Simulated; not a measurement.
**CBrFI2: one molecule under many settings**

Aim: run CBrFI2 under a spread of inputs, and see what each costs and gives.

The runs use an electronic-structure code, Gaussian basis; the settings change from run to run.

## Step 1: The molecule

The geometry comes from an earlier relaxation with PBE0-D4 in a triple-zeta def2 set; it is a stationary point. I takes a core potential in def2 sets; no spin-orbit term is included.

5 atoms, charge 0, spin multiplicity 1.

Atoms are counted from 1 here; the program's logs count them from 0.

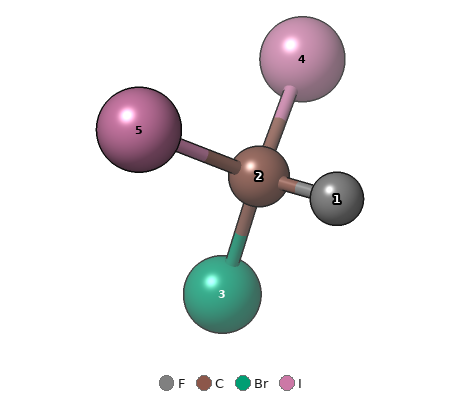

The structure; fluorine grey, carbon brown, bromine teal, iodine pink; atoms are numbered from 1 in the order of the file.

## Step 2: r2SCAN0/def2-mTZVP

File in.yaml:

```yaml
crystal:
  periodic: [false, false, false]
  atoms:
    - {symbol: F, position_ang: [1.166560, -0.881388, 0.183294]}
    - {symbol: C, position_ang: [0.095599, -0.096634, 0.040018]}
    - {symbol: Br, position_ang: [-0.967052, -0.229126, 1.649941]}
    - {symbol: I, position_ang: [-1.021865, -0.789130, -1.662500]}
    - {symbol: I, position_ang: [0.776658, 1.922678, -0.252152]}
basis:
  gaussian: {orbitals: def2-mTZVP}
hamiltonian: {xc: {name: r2SCAN0}}
```

Command:

```bash
> dft run in.yaml --threads 4 --pin off --events-out ev --progress --plain --max-ram 10444MiB
```

What it wrote:

```text
Functional definition: r2SCAN0
  name "r2SCAN0"
  cite "Bursch, Neugebauer, Ehlert & Grimme, J. Chem. Phys. 156, 134105 (2022) doi:10.1063/5.0086040"
  cite "Furness, Kaplan, Ning, Perdew & Sun, J. Phys. Chem. Lett. 11, 8208 (2020) doi:10.1021/acs.jpclett.0c02405"
  cite "Furness, Kaplan, Ning, Perdew & Sun, J. Phys. Chem. Lett. 11, 9248 (2020) doi:10.1021/acs.jpclett.0c03077"
  parent r2scan
  parameter a = 0.25
  parameter k0 = 0.174
  parameter k1 = 0.065
  parameter a1 = 4.9479
  exchange = (1 - a)*r2scan_x(k0 = k0, k1 = k1, a1 = a1) + a*exact_x
  correlation = r2scan_c
1308 factors; integrals over basis functions are off by at most 1.4e-3 eV
mean field evaluation 1: about -89999.3441 eV, gradient 2.2e1 eV
mean field evaluation 2: about -89998.6153 eV, gradient 3.2e1 eV
mean field evaluation 4: about -90000.0135 eV, gradient 1.4e0 eV
mean field evaluation 8: about -90000.1285 eV, gradient 1.9e-1 eV
mean field evaluation 16: about -90000.1286 eV, gradient 6.8e-5 eV
mean field -90000.12857782 eV, -3307.4437209568 hartree, gradient 6.8e-5 eV, S^2 0.000000; 0 other end points of the search recorded, 0 dependent functions left out
reference -90000.12858578 eV, -3307.4437212492 hartree; 50, 50 occupied and 96, 96 virtual orbitals, 1308 factors
Total energy: -90000.12858578 eV, -3307.4437212492 hartree
```

It took 1.9 s on 4 threads of AMD EPYC 9R45, shared host; peak memory 0.48 GiB.

## Step 3: wB97X/x2c-TZVPPall

This run has high accuracy.

in.yaml: that of step 2 with these lines changed.

```diff
@@ -9,3 +9,4 @@
 basis:
-  gaussian: {orbitals: def2-mTZVP}
-hamiltonian: {xc: {name: r2SCAN0}}
+  gaussian: {orbitals: x2c-TZVPPall}
+hamiltonian: {xc: {name: wB97X}}
+accuracy: high
```

Launched as before.

What it wrote, shortened:

```text
Functional definition: wB97X
  name "wB97X"
  cite "Chai & Head-Gordon, J. Chem. Phys. 128, 084106 (2008) doi:10.1063/1.2834918"
  cite "Becke, J. Chem. Phys. 107, 8554 (1997) doi:10.1063/1.475007"
[...]
  # The coefficients of nought are those of the uniform gas.
[...]
      + exact_x_lr(omega)
[...]
      + integral(e_c_pw_opposite_spin*poly(b97_u_opposite, 1, cos1, cos2, cos3, cos4))
3834 factors; integrals over basis functions are off by at most 8.6e-9 eV
481 factors; integrals over basis functions are off by at most 1.4e-9 eV
[...]
mean field -461953.60828549 eV, -16976.4819810899 hartree, gradient 2.7e-8 eV, S^2 0.000000; 0 other end points of the search recorded, 0 dependent functions left out
reference -461953.60828327 eV, -16976.4819810082 hartree; 78, 78 occupied and 152, 152 virtual orbitals, 3834 factors
Total energy: -461953.60828327 eV, -16976.4819810082 hartree
Relativity: scalar
```

Run time: 20 s. Hardware: 4 threads of AMD EPYC 9R45, shared host; peak memory 2.4 GiB.

## Step 4: HF/def2-TZVPD

Options: atoms shaken by 0.08 Å.

File in.yaml:

```yaml
crystal:
  periodic: [false, false, false]
  atoms:
    - {symbol: F, position_ang: [1.154089, -0.973260, 0.189451]}
    - {symbol: C, position_ang: [0.083656, -0.099510, 0.061164]}
    - {symbol: Br, position_ang: [-1.106301, -0.050663, 1.646820]}
    - {symbol: I, position_ang: [-1.047866, -0.880763, -1.594178]}
    - {symbol: I, position_ang: [0.709406, 1.909466, -0.376244]}
basis:
  gaussian: {orbitals: def2-TZVPD}
hamiltonian: {xc: {name: HF}}
```

The command is unchanged.

What it wrote:

```text
Functional definition: HF
  name "HF"
  cite "Fock, Z. Phys. 61, 126 (1930) doi:10.1007/BF01340294"
  parent pbe
  exchange = exact_x
  correlation = 0
2037 factors; their error is unknown
mean field evaluation 1: about -89873.4540 eV, gradient 3.8e1 eV
mean field evaluation 2: about -89874.0541 eV, gradient 4.2e1 eV
mean field evaluation 4: about -89877.2488 eV, gradient 2.2e0 eV
mean field evaluation 8: about -89877.2727 eV, gradient 5.0e-2 eV
mean field evaluation 16: about -89876.5886 eV, gradient 3.8e1 eV
mean field -89880.39884069 eV, -3303.0437342730 hartree, gradient 2.4e-5 eV, S^2 0.000000; 0 other end points of the search recorded, 0 dependent functions left out
reference -89880.39884069 eV, -3303.0437342730 hartree; 50, 50 occupied and 202, 202 virtual orbitals, 2037 factors
Total energy: -89880.39884069 eV, -3303.0437342730 hartree
```

Wall time 2.3 s (4 threads of AMD EPYC 9R45, shared host); peak memory 1.1 GiB.

## Step 5: PBE0/def2-TZVPD

This run has atoms shaken by 0.03 Å, a grid of angular degree 47, high accuracy.

File in.yaml:

```yaml
crystal:
  periodic: [false, false, false]
  atoms:
    - {symbol: F, position_ang: [1.175526, -0.907521, 0.220048]}
    - {symbol: C, position_ang: [0.087359, -0.070154, 0.080318]}
    - {symbol: Br, position_ang: [-0.974496, -0.249587, 1.662823]}
    - {symbol: I, position_ang: [-1.020348, -0.781509, -1.655146]}
    - {symbol: I, position_ang: [0.786367, 1.910758, -0.256633]}
basis:
  gaussian: {orbitals: def2-TZVPD, final_grid: {core_spheres: 20, valence_spheres: 16, degree: 47}}
hamiltonian: {xc: {name: PBE0}}
accuracy: high
output: {forces: true}
```

Launched as before.

What it wrote, shortened:

```text
Functional definition: PBE0
  name "PBE0"
  cite "Adamo & Barone, J. Chem. Phys. 110, 6158 (1999) doi:10.1063/1.478522"
  cite "Perdew, Burke & Ernzerhof, Phys. Rev. Lett. 77, 3865 (1996) doi:10.1103/PhysRevLett.77.3865"
  parent pbe
[...]
4135 factors; integrals over basis functions are off by at most 6.2e-9 eV
[...]
mean field -89991.90032820 eV, -3307.1413383604 hartree, gradient 2.9e-8 eV, S^2 0.000000; 0 other end points of the search recorded, 0 dependent functions left out
[...]
reference -89991.90033269 eV, -3307.1413385254 hartree; 50, 50 occupied and 202, 202 virtual orbitals, 4135 factors
Total energy: -89991.90033269 eV, -3307.1413385254 hartree
Atom 0 at     1.175526    -0.907521     0.220048 Å, force    -0.885106     0.842304    -0.113403 eV/Å
Atom 1 at     0.087359    -0.070154     0.080318 Å, force     0.725335    -1.140962    -0.337581 eV/Å
Atom 2 at    -0.974496    -0.249587     1.662823 Å, force    -0.035870     0.113570     0.133982 eV/Å
Atom 3 at    -1.020348    -0.781509    -1.655146 Å, force     0.127175     0.073391     0.210400 eV/Å
Atom 4 at     0.786367     1.910758    -0.256633 Å, force     0.068466     0.111697     0.106601 eV/Å
Dipole moment:    -0.092150     0.142820    -0.050558 e Å
```

Run time: 12 s. Hardware: 4 threads of AMD EPYC 9R45, shared host; peak memory 2.1 GiB.

Largest force 1.394 eV/Å, dipole 0.85 D.

## Step 6: RPBE/def2-mTZVPP

Set apart from the defaults: atoms shaken by 0.08 Å, D3(BJ) dispersion, the search for lower states set to off.

File in.yaml:

```yaml
crystal:
  periodic: [false, false, false]
  atoms:
    - {symbol: F, position_ang: [1.153845, -0.987401, 0.287450]}
    - {symbol: C, position_ang: [0.018556, -0.128344, 0.047103]}
    - {symbol: Br, position_ang: [-0.845738, -0.168385, 1.750832]}
    - {symbol: I, position_ang: [-1.031978, -0.775231, -1.621567]}
    - {symbol: I, position_ang: [0.855490, 1.978344, -0.331533]}
basis:
  gaussian: {orbitals: def2-mTZVPP}
hamiltonian: {xc: {name: RPBE}, dispersion: d3bj}
scf: {lower_state_search: off}
output: {forces: true}
```

Launched as before.

What it wrote, shortened:

```text
Functional definition: RPBE
  name "RPBE"
  cite "Hammer, Hansen & Nørskov, Phys. Rev. B 59, 7413 (1999) doi:10.1103/PhysRevB.59.7413"
  cite "Perdew, Burke & Ernzerhof, Phys. Rev. Lett. 77, 3865 (1996) doi:10.1103/PhysRevLett.77.3865"
[...]
1328 factors; their error is unknown
[...]
mean field -89996.21026356 eV, -3307.2997255634 hartree, gradient 1.3e-6 eV, S^2 0.000000; 0 other end points of the search recorded, 0 dependent functions left out
[...]
reference -89996.21029820 eV, -3307.2997268367 hartree; 50, 50 occupied and 101, 101 virtual orbitals, 1328 factors
Total energy: -89997.52809597 eV, -3307.3481550114 hartree
Atom 0 at     1.153845    -0.987401     0.287450 Å, force    -1.033197     1.008333    -0.916478 eV/Å
Atom 1 at     0.018556    -0.128344     0.047103 Å, force     2.567496     0.060324     1.065748 eV/Å
Atom 2 at    -0.845738    -0.168385     1.750832 Å, force    -0.697895     0.206390     0.086355 eV/Å
Atom 3 at    -1.031978    -0.775231    -1.621567 Å, force    -0.424761    -0.224559    -0.391851 eV/Å
Atom 4 at     0.855490     1.978344    -0.331533 Å, force    -0.411644    -1.050488     0.156225 eV/Å
Dipole moment:    -0.225840     0.013216    -0.133693 e Å
Checks for a lower state left out: stability, starts, cluster_reference, orbital_swaps, neighbouring_geometries, increment
```

Run time: 0.65 s. Hardware: 4 threads of AMD EPYC 9R45, shared host.

Largest force 2.781 eV/Å, dipole 1.26 D.

## Step 7: wPBEh/def2-TZVPD

File in.yaml:

```yaml
crystal:
  periodic: [false, false, false]
  atoms:
    - {symbol: F, position_ang: [1.166560, -0.881388, 0.183294]}
    - {symbol: C, position_ang: [0.095599, -0.096634, 0.040018]}
    - {symbol: Br, position_ang: [-0.967052, -0.229126, 1.649941]}
    - {symbol: I, position_ang: [-1.021865, -0.789130, -1.662500]}
    - {symbol: I, position_ang: [0.776658, 1.922678, -0.252152]}
basis:
  gaussian: {orbitals: def2-TZVPD}
hamiltonian: {xc: {name: wPBEh}}
```

Launched as before.

What it wrote, shortened:

```text
Functional definition: wPBEh
  name "wPBEh"
  cite "Heyd, Scuseria & Ernzerhof, J. Chem. Phys. 118, 8207 (2003) doi:10.1063/1.1564060"
  cite "Krukau, Vydrov, Izmaylov & Scuseria, J. Chem. Phys. 125, 224106 (2006) doi:10.1063/1.2404663"
  cite "Heyd & Scuseria, J. Chem. Phys. 120, 7274 (2004) doi:10.1063/1.1668634"
  cite "Ernzerhof & Perdew, J. Chem. Phys. 109, 3313 (1998) doi:10.1063/1.476928"
  cite "Perdew, Burke & Ernzerhof, Phys. Rev. Lett. 77, 3865 (1996) doi:10.1103/PhysRevLett.77.3865"
  parent pbe
[...]
1761 factors; their error is unknown
75 factors; integrals over basis functions are off by at most 2.1e-4 eV
[...]
mean field -89991.71645989 eV, -3307.1345813245 hartree, gradient 4.2e-5 eV, S^2 0.000000; 0 other end points of the search recorded, 0 dependent functions left out
reference -89991.71651513 eV, -3307.1345833546 hartree; 50, 50 occupied and 202, 202 virtual orbitals, 1761 factors
Total energy: -89991.71651513 eV, -3307.1345833546 hartree
```

Run time: 2.4 s. Hardware: 4 threads of AMD EPYC 9R45, shared host; peak memory 0.89 GiB.

## Step 8: BLYP/def2-mTZVP

Options: atoms shaken by 0.15 Å, finite nuclei.

File in.yaml:

```yaml
crystal:
  periodic: [false, false, false]
  atoms:
    - {symbol: F, position_ang: [1.495153, -1.288609, 0.333023]}
    - {symbol: C, position_ang: [-0.116076, -0.123186, -0.112323]}
    - {symbol: Br, position_ang: [-0.967809, -0.298341, 1.524319]}
    - {symbol: I, position_ang: [-0.803354, -0.820662, -1.290003]}
    - {symbol: I, position_ang: [0.734580, 1.843461, -0.410042]}
basis:
  gaussian: {orbitals: def2-mTZVP, nuclear_model: gaussian}
hamiltonian: {xc: {name: BLYP}}
```

The command is unchanged.

What it wrote:

```text
Functional definition: BLYP
  name "BLYP"
  cite "Becke, Phys. Rev. A 38, 3098 (1988) doi:10.1103/PhysRevA.38.3098"
  cite "Lee, Yang & Parr, Phys. Rev. B 37, 785 (1988) doi:10.1103/PhysRevB.37.785"
  parameter beta = 0.0042
  parameter a = 0.04918
  parameter b = 0.132
  parameter c = 0.2533
  parameter d = 0.349
  exchange = b88_x(beta = beta)
  correlation = lyp_c(a = a, b = b, c = c, d = d)
1319 factors; their error is unknown
mean field evaluation 1: about -89971.0628 eV, gradient 8.7e1 eV
mean field evaluation 2: about -89601.2043 eV, gradient 2.5e2 eV
mean field evaluation 4: about -89984.9677 eV, gradient 2.2e1 eV
mean field evaluation 8: about -89986.6614 eV, gradient 1.1e0 eV
mean field evaluation 16: about -89986.6326 eV, gradient 5.9e-4 eV
mean field -89986.63260782 eV, -3306.9477532069 hartree, gradient 6.2e-5 eV, S^2 0.000000; 0 other end points of the search recorded, 0 dependent functions left out
reference -89986.63291212 eV, -3306.9477643898 hartree; 50, 50 occupied and 96, 96 virtual orbitals, 1319 factors
Total energy: -89986.63291212 eV, -3306.9477643898 hartree
```

Run time: 0.65 s. Hardware: 4 threads of AMD EPYC 9R45, shared host.

## Step 9: r2SCAN50/def2-TZVPD

This run has unrestricted orbitals, D4 dispersion.

File in.yaml:

```yaml
crystal:
  periodic: [false, false, false]
  atoms:
    - {symbol: F, position_ang: [1.166560, -0.881388, 0.183294]}
    - {symbol: C, position_ang: [0.095599, -0.096634, 0.040018]}
    - {symbol: Br, position_ang: [-0.967052, -0.229126, 1.649941]}
    - {symbol: I, position_ang: [-1.021865, -0.789130, -1.662500]}
    - {symbol: I, position_ang: [0.776658, 1.922678, -0.252152]}
basis:
  gaussian: {orbitals: def2-TZVPD}
magnetization: {spin_polarized: true, initial_magnetization: 0}
hamiltonian: {xc: {name: r2SCAN50}, dispersion: d4}
output: {forces: true}
```

The command is unchanged.

What it wrote, shortened:

```text
Functional definition: r2SCAN50
  name "r2SCAN50"
  cite "Bursch, Neugebauer, Ehlert & Grimme, J. Chem. Phys. 156, 134105 (2022) doi:10.1063/5.0086040"
  cite "Furness, Kaplan, Ning, Perdew & Sun, J. Phys. Chem. Lett. 11, 8208 (2020) doi:10.1021/acs.jpclett.0c02405"
  cite "Furness, Kaplan, Ning, Perdew & Sun, J. Phys. Chem. Lett. 11, 9248 (2020) doi:10.1021/acs.jpclett.0c03077"
  parent r2scan
[...]
1932 factors; their error is unknown
[...]
mean field -90003.34204797 eV, -3307.5618138065 hartree, gradient 4.1e-5 eV, S^2 0.000000; 0 other end points of the search recorded, 0 dependent functions left out
[...]
reference -90003.34206057 eV, -3307.5618142695 hartree; 50, 50 occupied and 202, 202 virtual orbitals, 1932 factors
Total energy: -90003.41867747 eV, -3307.5646298888 hartree
Atom 0 at     1.166560    -0.881388     0.183294 Å, force    -0.596487     0.429460    -0.065623 eV/Å
Atom 1 at     0.095599    -0.096634     0.040018 Å, force     0.233404    -0.175492     0.040246 eV/Å
Atom 2 at    -0.967052    -0.229126     1.649941 Å, force     0.258219     0.014361    -0.357072 eV/Å
Atom 3 at    -1.021865    -0.789130    -1.662500 Å, force     0.216078     0.112452     0.319578 eV/Å
Atom 4 at     0.776658     1.922678    -0.252152 Å, force    -0.111213    -0.380781     0.062870 eV/Å
Dipole moment:    -0.086397     0.099012    -0.080239 e Å
```

It took 9 s on 4 threads of AMD EPYC 9R45, shared host; peak memory 1.5 GiB.

Largest force 0.738 eV/Å, dipole 0.74 D, ⟨S²⟩ 0.000.

## Step 10: r2SCAN50/def2-mTZVP

This run has finite nuclei.

in.yaml: that of step 9 with these lines changed.

```diff
@@ -9,5 +9,3 @@
 basis:
-  gaussian: {orbitals: def2-TZVPD}
-magnetization: {spin_polarized: true, initial_magnetization: 0}
-hamiltonian: {xc: {name: r2SCAN50}, dispersion: d4}
-output: {forces: true}
+  gaussian: {orbitals: def2-mTZVP, nuclear_model: gaussian}
+hamiltonian: {xc: {name: r2SCAN50}}
```

The command is unchanged.

What it wrote, shortened:

```text
Functional definition: r2SCAN50
  name "r2SCAN50"
  cite "Bursch, Neugebauer, Ehlert & Grimme, J. Chem. Phys. 156, 134105 (2022) doi:10.1063/5.0086040"
  cite "Furness, Kaplan, Ning, Perdew & Sun, J. Phys. Chem. Lett. 11, 8208 (2020) doi:10.1021/acs.jpclett.0c02405"
  cite "Furness, Kaplan, Ning, Perdew & Sun, J. Phys. Chem. Lett. 11, 9248 (2020) doi:10.1021/acs.jpclett.0c03077"
  parent r2scan
[...]
1308 factors; integrals over basis functions are off by at most 1.4e-3 eV
[...]
mean field -89997.69493450 eV, -3307.3542862143 hartree, gradient 1.4e-5 eV, S^2 0.000000; 0 other end points of the search recorded, 0 dependent functions left out
reference -89997.69494050 eV, -3307.3542864349 hartree; 50, 50 occupied and 96, 96 virtual orbitals, 1308 factors
Total energy: -89997.69494050 eV, -3307.3542864349 hartree
```

Wall time 1.9 s (4 threads of AMD EPYC 9R45, shared host); peak memory 0.43 GiB.

## Step 11: The runs in one table

```csv
level,charge,multiplicity,geometry,functions,energy (eV),time
r2SCAN0/def2-mTZVP,0,1,relaxed,146,-90000.129,1.9 s
wB97X/x2c-TZVPPall,0,1,relaxed,230,-461953.608,20 s
HF/def2-TZVPD,0,1,shaken,252,-89880.399,2.3 s
PBE0/def2-TZVPD,0,1,shaken,252,-89991.900,12 s
RPBE/def2-mTZVPP,0,1,shaken,151,-89997.528,0.65 s
wPBEh/def2-TZVPD,0,1,relaxed,252,-89991.717,2.4 s
BLYP/def2-mTZVP,0,1,shaken,146,-89986.633,0.65 s
r2SCAN50/def2-TZVPD,0,1,relaxed,252,-90003.419,9 s
r2SCAN50/def2-mTZVP,0,1,relaxed,146,-89997.695,1.9 s
```

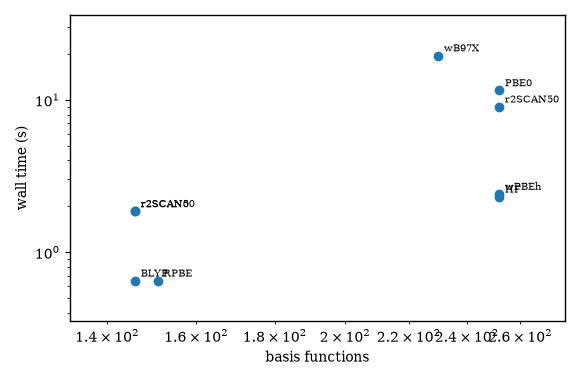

Wall time against the number of basis functions (shared host).

## Step 12: Summary of results

| quantity | value |
| --- | --- |
| runs | 9 |
| quickest | RPBE/def2-mTZVPP, 0.65 s |
| slowest | wB97X/x2c-TZVPPall, 20 s |
| spread of total energies, same state and geometry | 371961.9 eV |

In words: wB97X/x2c-TZVPPall took 30 times as long as RPBE/def2-mTZVPP. The jobs differ in tasks and options as well as level. Total energies at one charge and spin differ by 371962 eV between levels, so only differences within one level mean anything. Some of these runs are scalar-relativistic and others not, which shifts the totals of all-electron atoms past neon by eV; core potentials, where a basis has them, take the core out of the total altogether. At the PBE0-D4/def2-TZVP geometry and in the same state, runs without warnings or point charges leave forces up to 0.74 eV/Å (r2SCAN50/def2-TZVPD), against 2.8 eV/Å where the atoms were moved.
